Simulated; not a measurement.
# In₂CdTe₄ seen along its three axes

In₂CdTe₄ in the tetragonal space group I4̄, with a = 6.153 Å and c = 12.294 Å. This is the relaxed structure, by LDA.

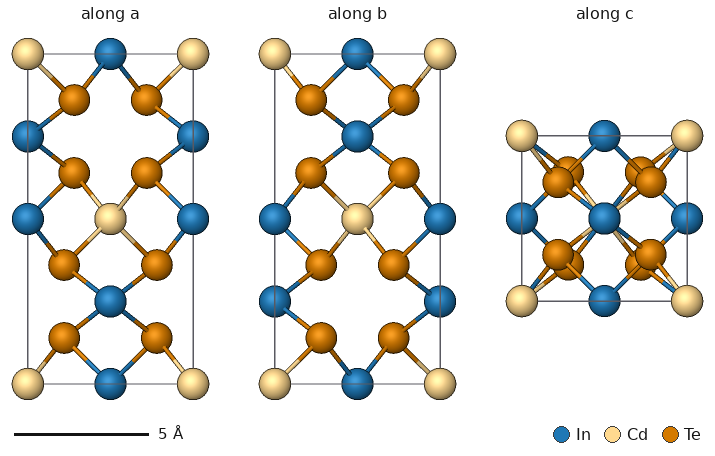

Down c the outline of the cell is a square, 6.15 Å on a side. The other two views show the cell's height c = 12.29 Å.

Atoms that lie behind one another merge in such a view: the 27 balls drawn show at 20 places down a, 20 places down b and 17 places down c.

The run (cell relaxation, LDA, spin-orbit, CdIn2Te4, 7 atoms, k-mesh 6×6×6, cutoff 420 eV) took 11 min on 4 threads of Arm Neoverse V2, shared host.
